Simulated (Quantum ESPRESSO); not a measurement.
## Monolayer T-CdI2: surface electronic structure

Aim: the bands that angle-resolved photoemission would see on monolayer T-CdI2, and the vacuum level. Spin–orbit coupling is left out of the bands unless a step names it.

Program: Quantum ESPRESSO 7.5. Level of theory: DFT, PBEsol, plane waves, ultrasoft GBRV pseudopotentials, scalar-relativistic. Results are calculated unless marked as measured.

## Step 1: Starting point

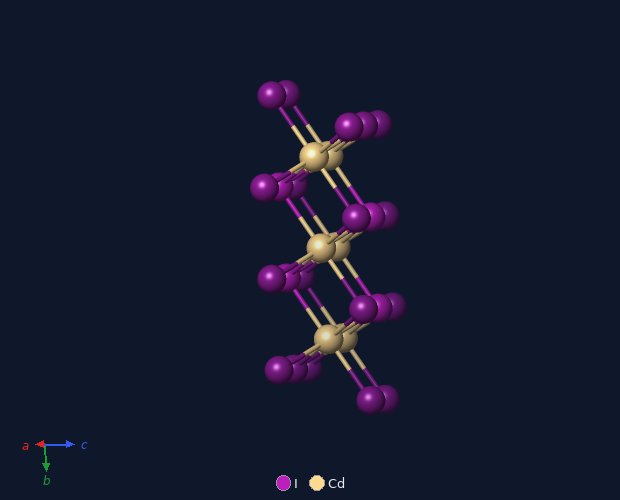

The starting structure, seen from the side, with the c axis across the page (iodine pink, cadmium orange). 1×2×1 cells are drawn. Some periodic images of atoms are drawn too.

The cell holds 3 atoms: 2 I and 1 Cd. Cell: a = 4.244 Å, b = 4.244 Å, c = 18.419 Å, α = 90.0°, β = 90.0°, γ = 120.0°. It derives from CdI2. How the cell was made: sheets cut from a layered crystal; 1 sheet; biaxial strain (%): 0. Regions: L1, 1 atom (1 I); L2, 1 atom (1 Cd); L3, 1 atom (1 I). Vacuum lies along c.

## Step 2: Relaxation

Levels and vacuum steps follow bond lengths, so the atoms are relaxed first. A dispersion term is on.

Contents of relax.in:

```
&control
  calculation = 'relax'
  prefix = 'pes'
  outdir = './tmp'
  pseudo_dir = './pp'
  tprnfor = .true.
  nstep = 45
  forc_conv_thr = 0.00117
/
&system
  ibrav = 0
  nat = 3
  ntyp = 2
  ecutwfc = 40.0
  ecutrho = 200.0
  occupations = 'smearing'
  nbnd = 21
  smearing = 'fd'
  degauss = 0.00147
  vdw_corr = 'dft-d3'
  dftd3_version = 4
/
&electrons
  conv_thr = 1.8e-08
  mixing_beta = 0.3
  electron_maxstep = 120
  mixing_mode = 'local-TF'
/
&ions
/
ATOMIC_SPECIES
I 126.9045 i_pbesol_v1.uspp.F.UPF
Cd 112.4140 cd_pbesol_v1.uspp.F.UPF
CELL_PARAMETERS angstrom
 4.244000000 0.000000000 0.000000000
 -2.122000000 3.675411814 0.000000000
 0.000000000 0.000000000 18.418525600
ATOMIC_POSITIONS crystal
I 0.333333333 0.666666667 0.592801283
Cd 0.000000000 0.000000000 0.500000000
I 0.666666667 0.333333333 0.407198717
K_POINTS automatic
6 6 1 0 0 0
```

The run is started by

```console
$ OMP_NUM_THREADS=1 mpirun -n 4 pw.x -nk 4 -in relax.in > relax.out
```

Output:

```text
Program PWSCF v.7.5 starts

     This program is part of the open-source Quantum ESPRESSO suite
     for quantum simulation of materials; please cite
         "P. Giannozzi et al., J. Phys.:Condens. Matter 21 395502 (2009);
         "P. Giannozzi et al., J. Phys.:Condens. Matter 29 465901 (2017);
         "P. Giannozzi et al., J. Chem. Phys. 152 154105 (2020);
          URL
     in publications or presentations arising from this work. More details at

     Parallel version (MPI & OpenMP), running on       4 processor cores
     Number of MPI processes:                 4
     Threads/MPI process:                     1

     MPI processes distributed on     1 nodes
     53019 MiB available memory on the printing compute node when the environment starts

     Current dimensions of program PWSCF are:
     Max number of different atomic species (ntypx) = 10
     Max number of k-points (npk) =  40000
     Max angular momentum in pseudopotentials (lmaxx) =  4
     Message from routine setup:
     using ibrav=0 with symmetry is DISCOURAGED, use correct ibrav instead

     K-points division:     npool     =       4
     Subspace diagonalization in iterative solution of the eigenvalue problem:
     a serial algorithm will be used

     G-vector sticks info
     --------------------
     sticks:   dense  smooth     PW     G-vecs:    dense   smooth      PW
     Sum         889     703    211                92509    66063   10521

     Using Slab Decomposition

     bravais-lattice index     =            0
     lattice parameter (alat)  =       8.0200  a.u.
     unit-cell volume          =    1938.7993 (a.u.)^3
     number of atoms/cell      =            3
     number of atomic types    =            2
     number of electrons       =        26.00
     number of Kohn-Sham states=           21
     kinetic-energy cutoff     =      40.0000  Ry
     charge density cutoff     =     200.0000  Ry
     scf convergence threshold =      1.8E-08
     mixing beta               =       0.3000
     number of iterations used =            8  local-TF  mixing
     energy convergence thresh.=      1.0E-04
     force convergence thresh. =      1.2E-03
     Exchange-correlation= SLA  PW   PSX  PSC
                           (   1   4  10   8   0   0   0)
     nstep                     =           45

     celldm(1)=   8.019998  celldm(2)=   0.000000  celldm(3)=   0.000000
     celldm(4)=   0.000000  celldm(5)=   0.000000  celldm(6)=   0.000000

     crystal axes: (cart. coord. in units of alat)
               a(1) = (   1.000000   0.000000   0.000000 )
               a(2) = (  -0.500000   0.866025   0.000000 )
               a(3) = (   0.000000   0.000000   4.339898 )

     reciprocal axes: (cart. coord. in units 2 pi/alat)
               b(1) = (  1.000000  0.577350 -0.000000 )
               b(2) = (  0.000000  1.154701  0.000000 )
               b(3) = (  0.000000 -0.000000  0.230420 )

     PseudoPot. # 1 for I  read from file:
     ./pp/i_pbesol_v1.uspp.F.UPF
     Pseudo is Ultrasoft + core correction, Zval =  7.0
     Generated by new atomic code, or converted to UPF format
     Using radial grid of  893 points,  6 beta functions with:
                l(1) =   0
                l(2) =   0
                l(3) =   1
                l(4) =   1
                l(5) =   2
                l(6) =   2
     Q(r) pseudized with  8 coefficients,  rinner =    1.500   1.500   1.500
                                                       1.500   1.500

     PseudoPot. # 2 for Cd read from file:
     ./pp/cd_pbesol_v1.uspp.F.UPF
     Pseudo is Ultrasoft + core correction, Zval = 12.0
     Generated by new atomic code, or converted to UPF format
     Using radial grid of  889 points,  6 beta functions with:
                l(1) =   0
                l(2) =   0
                l(3) =   1
                l(4) =   1
                l(5) =   2
                l(6) =   2
     Q(r) pseudized with  6 coefficients,  rinner =    1.000   1.000   1.000
                                                       1.000   1.000

     atomic species   valence    mass     pseudopotential
     I                 7.00   126.90450     I ( 1.00)
     Cd               12.00   112.41400     Cd( 1.00)

     12 Sym. Ops., with inversion, found

   Cartesian axes

     site n.     atom                  positions (alat units)
         1        I      tau(   1) = (  -0.0000000   0.5773503   2.5726969  )
         2        Cd     tau(   2) = (   0.0000000   0.0000000   2.1699488  )
         3        I      tau(   3) = (   0.5000000   0.2886751   1.7672008  )

     --------------------------------------------
     DFT-D3 Dispersion Correction (3-body terms):
     --------------------------------------------
       Reference C6 values for interpolation:

         atom   Coordination number   C6
         Cd         0.000           936.38
         Cd         1.954           526.90
         I          0.000           703.93
         I          0.997           717.00

       Values used:

         atom   Coordination number  R0_AB[au]  C6      C8
         I          3.300            3.532    717.00  65856.01
         Cd         5.592            3.271    526.90  49267.81
         I          3.300            3.532    717.00  65856.01

         Molecular C6 ( Ry / a.u.^6 ) =      5848.14

     number of k points=     7  Fermi-Dirac smearing, width (Ry)=  0.0015
                       cart. coord. in units 2pi/alat
        k(    1) = (   0.0000000   0.0000000   0.0000000), wk =   0.0555556
        k(    2) = (   0.0000000   0.1924501   0.0000000), wk =   0.3333333
        k(    3) = (   0.0000000   0.3849002   0.0000000), wk =   0.3333333
        k(    4) = (   0.0000000  -0.5773503   0.0000000), wk =   0.1666667
        k(    5) = (   0.1666667   0.2886751   0.0000000), wk =   0.3333333
        k(    6) = (   0.1666667   0.4811252   0.0000000), wk =   0.6666667
        k(    7) = (   0.3333333   0.5773503   0.0000000), wk =   0.1111111

     Dense  grid:    92509 G-vectors     FFT dimensions: (  40,  40, 160)

     Smooth grid:    66063 G-vectors     FFT dimensions: (  36,  36, 144)

     Estimated max dynamical RAM per process >     143.49 MB

     Estimated total dynamical RAM >     506.19 MB

     Check: negative core charge=   -0.000002

     Initial potential from superposition of free atoms

     starting charge      25.4998, renormalised to      26.0000

     negative rho (up, down):  2.114E-02 0.000E+00
     Starting wfcs are   17 randomized atomic wfcs +    4 random wfcs

     total cpu time spent up to now is        2.9 secs

     per-process dynamical memory:    72.8 Mb

[...]
convergence has been achieved in   7 iterations

[...]
Forces acting on atoms (cartesian axes, Ry/au):

     atom    1 type  1   force =     0.00000000   -0.00000000   -0.00160525
     atom    2 type  2   force =    -0.00000000    0.00000000    0.00000000
     atom    3 type  1   force =    -0.00000000   -0.00000000    0.00160525

     Total force =     0.002270     Total SCF correction =     0.000012
     Energy error            =      4.8E-05 Ry
     Gradient error          =      1.6E-03 Ry/Bohr

     number of scf cycles    =   5
     number of bfgs steps    =   4

     energy             old  =    -244.9073095113 Ry
     energy             new  =    -244.9073578211 Ry

     CASE: energy            _new < energy            _old

     new trust radius        =       0.0153536782 bohr
     new conv_thr            =       0.0000000002 Ry

ATOMIC_POSITIONS (crystal)
I                0.3333333330        0.6666666670        0.5915615559
Cd              -0.0000000000        0.0000000000        0.5000000000
I                0.6666666670        0.3333333330        0.4084384441

     XML data file
     NEW-OLD atomic charge density approx. for the potential

     Check: negative core charge=   -0.000002

[...]
per-process dynamical memory:    78.3 Mb

     Self-consistent Calculation

     iteration #  1     ecut=    40.00 Ry     beta= 0.30
[...]
Threshold (ethr) on eigenvalues was too large:
     Diagonalizing with lowered threshold

     Davidson diagonalization with overlap
     ethr =  1.05E-08,  avg # of iterations =  5.0

[...]
total cpu time spent up to now is       68.9 secs

     total energy              =    -244.90738400 Ry
     estimated scf accuracy    <       0.00000300 Ry

     iteration #  2     ecut=    40.00 Ry     beta= 0.30
     Davidson diagonalization with overlap
     ethr =  1.15E-08,  avg # of iterations =  1.0

     negative rho (up, down):  2.096E-02 0.000E+00

     total cpu time spent up to now is       70.5 secs

     total energy              =    -244.90738330 Ry
     estimated scf accuracy    <       0.00000189 Ry

     iteration #  3     ecut=    40.00 Ry     beta= 0.30
     Davidson diagonalization with overlap
     ethr =  7.27E-09,  avg # of iterations =  1.7

     negative rho (up, down):  2.096E-02 0.000E+00

     total cpu time spent up to now is       72.1 secs

     total energy              =    -244.90738347 Ry
     estimated scf accuracy    <       0.00000007 Ry

     iteration #  4     ecut=    40.00 Ry     beta= 0.30
     Davidson diagonalization with overlap
     ethr =  2.69E-10,  avg # of iterations =  2.0

     negative rho (up, down):  2.096E-02 0.000E+00

     total cpu time spent up to now is       73.7 secs

     total energy              =    -244.90738347 Ry
     estimated scf accuracy    <          7.8E-09 Ry

     iteration #  5     ecut=    40.00 Ry     beta= 0.30
     Davidson diagonalization with overlap
     ethr =  3.00E-11,  avg # of iterations =  2.0

     negative rho (up, down):  2.096E-02 0.000E+00

     total cpu time spent up to now is       75.5 secs

     total energy              =    -244.90738348 Ry
     estimated scf accuracy    <          1.7E-09 Ry

     iteration #  6     ecut=    40.00 Ry     beta= 0.30
     Davidson diagonalization with overlap
     ethr =  6.62E-12,  avg # of iterations =  2.0

     negative rho (up, down):  2.096E-02 0.000E+00

     total cpu time spent up to now is       77.4 secs

     total energy              =    -244.90738348 Ry
     estimated scf accuracy    <          3.7E-10 Ry

     iteration #  7     ecut=    40.00 Ry     beta= 0.30
     Davidson diagonalization with overlap
     ethr =  1.44E-12,  avg # of iterations =  4.1

     negative rho (up, down):  2.095E-02 0.000E+00

     total cpu time spent up to now is       79.0 secs

     total energy              =    -244.90738348 Ry
     estimated scf accuracy    <          2.6E-10 Ry

     iteration #  8     ecut=    40.00 Ry     beta= 0.30
     Davidson diagonalization with overlap
     ethr =  9.99E-13,  avg # of iterations =  2.0

     negative rho (up, down):  2.095E-02 0.000E+00

     total cpu time spent up to now is       80.0 secs

     End of self-consistent calculation

          k = 0.0000 0.0000 0.0000 (  8171 PWs)   bands (ev):

[...]
3.4005   3.6895   3.6895   4.2769   5.4095

          k = 0.0000 0.1925 0.0000 (  8254 PWs)   bands (ev):

[...]
3.5588   3.7545   4.1150   4.7630   5.1326

          k = 0.0000 0.3849 0.0000 (  8286 PWs)   bands (ev):

[...]
4.2563   4.4811   4.4822   4.9025   5.3436

          k = 0.0000-0.5774 0.0000 (  8294 PWs)   bands (ev):

   -13.9546 -13.9154  -9.9594  -9.8879  -9.7726  -9.7186  -9.6099  -6.4277
    -5.4875  -4.0521  -3.9393  -2.9450  -2.7048  -0.0385   2.5293   3.7773
     3.8259   4.4508   5.6796   5.6988   5.9724

          k = 0.1667 0.2887 0.0000 (  8270 PWs)   bands (ev):

   -14.2197 -13.9340  -9.9538  -9.8615  -9.8105  -9.7713  -9.7579  -5.9820
    -4.5008  -4.2682  -3.4170  -3.0858  -2.8520   0.9005   3.2908   3.3093
     3.8926   4.2345   4.6291   4.8926   5.1199

          k = 0.1667 0.4811 0.0000 (  8297 PWs)   bands (ev):

   -13.9750 -13.8981  -9.9175  -9.8540  -9.7748  -9.7375  -9.6707  -6.3042
    -5.2115  -4.4515  -4.0426  -3.1586  -2.8658   0.5138   3.2850   3.7421
     4.2999   4.4215   5.1413   5.7342   5.9943

          k = 0.3333 0.5774 0.0000 (  8268 PWs)   bands (ev):

   -13.8881 -13.8881  -9.8261  -9.8261  -9.7556  -9.7402  -9.7402  -6.3172
    -4.9196  -4.9196  -4.5937  -3.0870  -3.0870   0.6748   3.6731   3.6731
     5.1511   5.3376   5.7222   5.8537   5.8537

     the Fermi energy is    -1.6645 ev

!    total energy              =    -244.90738348 Ry
     estimated scf accuracy    <          9.7E-11 Ry
     smearing contrib. (-TS)   =       0.00000000 Ry
     internal energy E=F+TS    =    -244.90738348 Ry

     The total energy is F=E-TS. E is the sum of the following terms:
     one-electron contribution =    -523.88796016 Ry
     hartree contribution      =     272.31765774 Ry
     xc contribution           =    -134.81744719 Ry
     ewald contribution        =     141.52588115 Ry
     DFT-D3 Dispersion         =      -0.04551502 Ry

     convergence has been achieved in   8 iterations

     negative rho (up, down):  2.095E-02 0.000E+00

     Forces acting on atoms (cartesian axes, Ry/au):

     atom    1 type  1   force =     0.00000000    0.00000000    0.00002428
     atom    2 type  2   force =     0.00000000   -0.00000000    0.00000000
     atom    3 type  1   force =     0.00000000    0.00000000   -0.00002428

     Total force =     0.000034     Total SCF correction =     0.000012
     SCF correction compared to forces is large: reduce conv_thr to get better values
     Energy error            =      2.6E-05 Ry
     Gradient error          =      2.4E-05 Ry/Bohr

     bfgs converged in   6 scf cycles and   5 bfgs steps
     (criteria: energy <  1.0E-04 Ry, force <  1.2E-03 Ry/Bohr)

     End of BFGS Geometry Optimization

     Final energy             =    -244.9073834796 Ry

     File ./tmp/pes.bfgs deleted, as requested
Begin final coordinates

ATOMIC_POSITIONS (crystal)
I                0.3333333330        0.6666666670        0.5915615559
Cd              -0.0000000000        0.0000000000        0.5000000000
I                0.6666666670        0.3333333330        0.4084384441
End final coordinates

     XML data file, charge density, pseudopotentials, collected wavefunctions

     Called by init_run:

     Called by electrons:

     Called by c_bands:

     Called by *egterg:

     Called by h_psi:
                                        0.00s GPU  (     367 calls)

     General routines

     Parallel routines

=------------------------------------------------------------------------------=
   JOB DONE.
=------------------------------------------------------------------------------=
```

Run time: 81 s. Hardware: 4 MPI ranks of Intel Xeon at 2.70GHz, shared host; 5.4 min of CPU time.

The steps of the relaxation:

| step | energy less that of the first step (eV) | largest force (eV/Å) |
| --- | --- | --- |
| 1 | 0.0000 | 0.1148 |
| 2 | -0.0005 | 0.1036 |
| 3 | -0.0010 | 0.0906 |
| 4 | -0.0017 | 0.0710 |
| 5 | -0.0023 | 0.0413 |
| 6 | -0.0027 | 0.0006 |

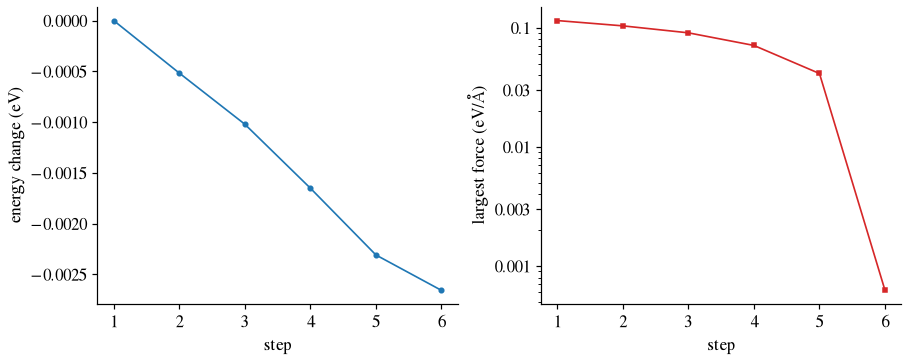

Energy and largest force along the relaxation.

The atoms that moved most (Å):

| atom | dx | dy | dz | length |
| --- | --- | --- | --- | --- |
| I3 | 0.000 | 0.000 | 0.023 | 0.023 |
| I1 | 0.000 | 0.000 | -0.023 | 0.023 |

Final coordinates:

```
CELL_PARAMETERS angstrom
4.24400 0.00000 0.00000
-2.12200 3.67541 0.00000
0.00000 0.00000 18.41853
ATOMIC_POSITIONS crystal
I 0.33333 0.66667 0.59156
Cd 0.00000 0.00000 0.50000
I 0.66667 0.33333 0.40844
```

Numbers from this step:

| Quantity | Value |
| --- | --- |
| free energy | -3332.1347 eV |
| Fermi energy | -1.665 eV |
| gap on the k-mesh | 2.482 eV |

The relaxation ends 0.9 meV an atom lower, with a largest force of 6.2e-4 eV/Å.

(Continued in part 2 of 3.)

[Logs are printed without paths, hosts, clocks, repeated set-up lines and the standing remarks that a program may print on its own settings, such as how far it seeks lower states.]

[Hosts, paths, dates, database ids (printed as entryN), source tags and the programs' standing remarks are cut or masked in the printed files.]

[Maps of the electrostatic potential energy from the unnamed code leave out the sawtooth potential of an applied field or a dipole correction, so their vacuum need not be flat; work functions include it.]
